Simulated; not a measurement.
# P2H4 (triplet): correlated methods under varied settings

Aim: run P2H4 (triplet) at one geometry under a spread of methods and options, and see what each costs and gives.

Computed with an electronic-structure code, Gaussian basis. Level: the settings change from run to run.

19 further runs of the same task are left out: 3 for a known fault of the program, 8 that didn't finish, 8 set aside as unsound or not needed.

### 1 What is computed

The geometry is a PBE0/def2-TZVP stationary point (not a proven minimum) of the parent state, kept for this charge and spin.

6 atoms, charge 0, spin multiplicity 3.

Atoms are counted from 1 here; the program's logs count them from 0.

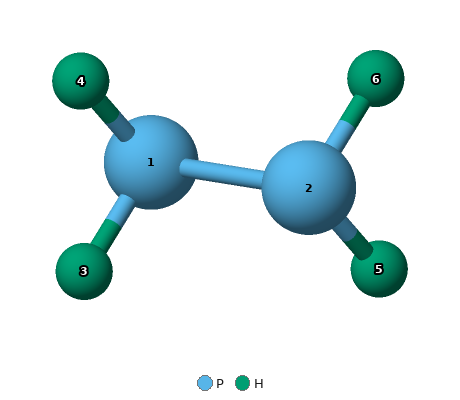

The structure; phosphorus blue, hydrogen teal; atoms are numbered from 1 in the order of the file.

### 2 MP2 on ROHF/cc-pVDZ

File in.yaml:

```yaml
crystal:
  periodic: [false, false, false]
  atoms:
    - {symbol: P, position_ang: [-0.131922, 0.000000, 1.106074]}
    - {symbol: P, position_ang: [0.131922, 0.000000, -1.106074]}
    - {symbol: H, position_ang: [0.834303, -1.022760, 1.311716]}
    - {symbol: H, position_ang: [0.834305, 1.022759, 1.311716]}
    - {symbol: H, position_ang: [-0.834305, -1.022759, -1.311716]}
    - {symbol: H, position_ang: [-0.834303, 1.022760, -1.311716]}
basis:
  gaussian: {orbitals: cc-pVDZ}
magnetization: {spin_polarized: false, initial_magnetization: 2}
correlation: {method: mp2, electrons: outside_noble_gas}
output: {forces: true}
```

Launch:

```sh
> dft run in.yaml --threads 1 --pin off --events-out ev --progress --plain --max-ram 2393MiB
```

The program printed:

```text
Functional definition: HF
  name "HF"
  cite "Fock, Z. Phys. 61, 126 (1930) doi:10.1007/BF01340294"
  parent pbe
  exchange = exact_x
  correlation = 0
556 factors; integrals over basis functions are off by at most 1.2e-3 eV
mean field evaluation 1: about -18601.1008 eV, gradient 1.1e1 eV
mean field evaluation 2: about -18601.1112 eV, gradient 1.1e1 eV
mean field evaluation 4: about -18602.3035 eV, gradient 1.2e0 eV
mean field evaluation 8: about -18602.3354 eV, gradient 5.3e-4 eV
mean field evaluation 16: about -18602.0589 eV, gradient 1.5e0 eV
mean field -18602.33542867 eV, -683.6232178877 hartree, gradient 2.9e-6 eV, S^2 2.000000; 2 other end points of the search recorded, 0 dependent functions left out
mean field evaluation 32: about -18602.4366 eV, gradient 6.1e-1 eV
10 core orbitals not correlated: weight in the atoms' cores, before any rotation towards them, 1.000 or more for the frozen orbitals, at most 0.000 for the correlated occupied ones
reference -18602.33542867 eV, -683.6232178877 hartree; 8, 6 occupied and 38, 40 virtual orbitals, 556 factors
second order -6.61139302 eV of doubles, -0.08154066 eV of singles
the calculation of the forces begins
Total energy: -18609.02836235 eV, -683.8691786637 hartree
Atom 0 at    -0.131922     0.000000     1.106074 Å, force     0.647195    -0.000000     4.342799 eV/Å
Atom 1 at     0.131922     0.000000    -1.106074 Å, force    -0.647195     0.000000    -4.342799 eV/Å
Atom 2 at     0.834303    -1.022760     1.311716 Å, force    -0.377173    -0.215586     0.179352 eV/Å
Atom 3 at     0.834305     1.022759     1.311716 Å, force    -0.377173     0.215587     0.179352 eV/Å
Atom 4 at    -0.834305    -1.022759    -1.311716 Å, force     0.377173    -0.215587    -0.179352 eV/Å
Atom 5 at    -0.834303     1.022760    -1.311716 Å, force     0.377173     0.215586    -0.179352 eV/Å
Dipole moment:     0.000000    -0.000000     0.000000 e Å
```

Run time: 5.5 s. Hardware: 1 thread of Intel Xeon at 2.50GHz, shared host.

### 3 CCSD(T)/cc-pVDZ

Edit in.yaml of step 2 so:

```diff
@@ -11,4 +11,4 @@
   gaussian: {orbitals: cc-pVDZ}
-magnetization: {spin_polarized: false, initial_magnetization: 2}
-correlation: {method: mp2, electrons: outside_noble_gas}
-output: {forces: true}
+magnetization: {spin_polarized: true, initial_magnetization: 2}
+hamiltonian: {xc: {name: PBE0}}
+correlation: {method: ccsd_t, electrons: outside_noble_gas}
```

Same command.

The program printed (excerpt; [...] marks lines left out):

```text
Functional definition: PBE0
  name "PBE0"
  cite "Adamo & Barone, J. Chem. Phys. 110, 6158 (1999) doi:10.1063/1.478522"
  cite "Perdew, Burke & Ernzerhof, Phys. Rev. Lett. 77, 3865 (1996) doi:10.1103/PhysRevLett.77.3865"
  parent pbe
[...]
556 factors; integrals over basis functions are off by at most 1.2e-3 eV
[...]
mean field -18630.74937821 eV, -684.6674112737 hartree, gradient 6.6e-6 eV, S^2 2.006796; 4 other end points of the search recorded, 0 dependent functions left out
10 core orbitals not correlated: weight in the atoms' cores, before any rotation towards them, 1.000 or more for the frozen orbitals, at most 0.000 for the correlated occupied ones
reference -18602.06426999 eV, -683.6132529900 hartree; 8, 6 occupied and 38, 40 virtual orbitals, 556 factors
second order -6.94997097 eV of doubles, -0.21556030 eV of singles
cycle   1  -7.80158505 eV  change   -6.4e-1 eV  update   6.9e-2
[...]
cycle  11  -8.10597293 eV  change   -1.3e-6 eV  update   1.1e-5
perturbative correction -0.27284895 eV, -0.0100270140 hartree
Total energy: -18610.44309187 eV, -683.9211690147 hartree
```

Wall time 9 s (1 thread of Intel Xeon at 2.50GHz, shared host).

From the report: ⟨S²⟩ of the determinant 2.007 (pure triplet: 2.00); correlation -8.3788 eV; T1 0.016; largest double amplitude 0.06. The orbitals are Kohn-Sham ones, so correlation energy and T1 don't compare with those on Hartree-Fock orbitals.

### 4 MP2 on ROHF/6-31G*

Edit in.yaml of step 3 so:

```diff
@@ -10,5 +10,4 @@
 basis:
-  gaussian: {orbitals: cc-pVDZ}
-magnetization: {spin_polarized: true, initial_magnetization: 2}
-hamiltonian: {xc: {name: PBE0}}
-correlation: {method: ccsd_t, electrons: outside_noble_gas}
+  gaussian: {orbitals: "6-31G*"}
+magnetization: {spin_polarized: false, initial_magnetization: 2}
+correlation: {method: mp2, electrons: outside_noble_gas}
```

Same command.

The program printed:

```text
Functional definition: HF
  name "HF"
  cite "Fock, Z. Phys. 61, 126 (1930) doi:10.1007/BF01340294"
  parent pbe
  exchange = exact_x
  correlation = 0
458 factors; integrals over basis functions are off by at most 8.4e-4 eV
mean field evaluation 1: about -18600.0167 eV, gradient 1.1e1 eV
mean field evaluation 2: about -18600.1017 eV, gradient 1.1e1 eV
mean field evaluation 4: about -18601.2198 eV, gradient 1.1e0 eV
mean field evaluation 8: about -18601.2482 eV, gradient 1.6e-1 eV
mean field evaluation 16: about -18599.8745 eV, gradient 7.2e0 eV
mean field -18601.24861356 eV, -683.5832781691 hartree, gradient 2.1e-6 eV, S^2 2.000000; 2 other end points of the search recorded, 0 dependent functions left out
mean field evaluation 32: about -18601.3723 eV, gradient 2.1e-4 eV
10 core orbitals not correlated: weight in the atoms' cores, before any rotation towards them, 1.000 or more for the frozen orbitals, at most 0.000 for the correlated occupied ones
reference -18601.24861356 eV, -683.5832781691 hartree; 8, 6 occupied and 28, 30 virtual orbitals, 458 factors
second order -5.40458476 eV of doubles, -0.07348082 eV of singles
Total energy: -18606.72667914 eV, -683.7845933660 hartree
```

It took 2.2 s on 1 thread of Intel Xeon at 2.50GHz, shared host.

### 5 BCCD(T) on ROHF/def2-SVP

Edit in.yaml of step 4 so:

```diff
@@ -10,4 +10,6 @@
 basis:
-  gaussian: {orbitals: "6-31G*"}
+  gaussian: {orbitals: def2-SVP, fitting: {mean_field: def2-universal-jkfit}, point_charges: [{charge: 0.50, position_ang: [5.219, -0.357, 0.499]}]}
 magnetization: {spin_polarized: false, initial_magnetization: 2}
-correlation: {method: mp2, electrons: outside_noble_gas}
+hamiltonian: {pseudopotentials: {relativity: scalar}}
+correlation: {method: bccd_t, electrons: outside_noble_gas}
+accuracy: high
```

The command is unchanged.

The program printed (excerpt; [...] marks lines left out):

```text
Functional definition: HF
  name "HF"
  cite "Fock, Z. Phys. 61, 126 (1930) doi:10.1007/BF01340294"
  parent pbe
[...]
328 factors; integrals over basis functions are off by at most 3.9e-1 eV
[...]
mean field -18636.22687264 eV, -684.8687054814 hartree, gradient 4.9e-8 eV, S^2 2.000000; 4 other end points of the search recorded, 0 dependent functions left out
determinant -18636.22687264 eV, -684.8687054814 hartree, with singles and doubles -18644.04064562 eV, -685.1558563418 hartree
determinant -18635.27559042 eV, -684.8337465044 hartree, with singles and doubles -18642.99823573 eV, -685.1175484850 hartree
determinant -18635.12108958 eV, -684.8280687035 hartree, with singles and doubles -18642.86209997 eV, -685.1125455882 hartree
10 core orbitals not correlated: weight in the atoms' cores, before any rotation towards them, 1.000 or more for the frozen orbitals, at most 0.000 for the correlated occupied ones
reference -18636.22687264 eV, -684.8687054814 hartree; 8, 6 occupied and 38, 40 virtual orbitals, 328 factors
second order -6.49149575 eV of doubles, -0.07893638 eV of singles
cycle   1  -7.80869262 eV  change    5.1e-3 eV  update   7.1e-3
[...]
cycle  29  -7.80467547 eV  change   2.6e-10 eV  update   1.1e-9
perturbative correction -0.25615313 eV, -0.0094134537 hartree
Total energy: -18644.28770124 eV, -685.1649354686 hartree
Relativity: scalar
```

Wall time 16 s (1 thread of Intel Xeon at 2.50GHz, shared host).

From the report: correlation -8.0608 eV; largest double amplitude 0.07.

### 6 The runs in one table

Where basis and cores are those of an earlier UCCSDT(Q)/cc-pVDZ run (-18610.5698 eV), and the state is the same kind, the miss against it is given.

| level | correlated | functions | energy (eV) | from UCCSDT(Q) (meV) | time |
| --- | --- | --- | --- | --- | --- |
| MP2 on ROHF/cc-pVDZ | outside noble gas | 56 | -18609.0284 | 1541.5 | 5.5 s |
| CCSD(T)/cc-pVDZ (on PBE0 orbitals) | outside noble gas | 56 | -18610.4431 | 126.7 | 9 s |
| MP2 on ROHF/6-31G* | outside noble gas | 46 | -18606.7267 |  | 2.2 s |
| BCCD(T) on ROHF/def2-SVP (beside a point charge, relativity set) | outside noble gas | 56 | -18644.2877 |  | 16 s |

### 7 What came out

| quantity | value |
| --- | --- |
| runs | 4 |
| quickest | MP2 on ROHF/6-31G*, 2.2 s |
| slowest | BCCD(T) on ROHF/def2-SVP (beside a point charge, relativity set), 16 s |

**Reading.** Total energies in different bases, with other cores or another treatment of relativity can't be set against each other. BCCD(T) on ROHF/def2-SVP (beside a point charge, relativity set) took 7 times as long as MP2 on ROHF/6-31G*; the jobs differ in more than the method. Among the correlated runs with a miss given, it spans +127 to +1541 meV. Cores frozen from Kohn-Sham orbitals shift the total energy.
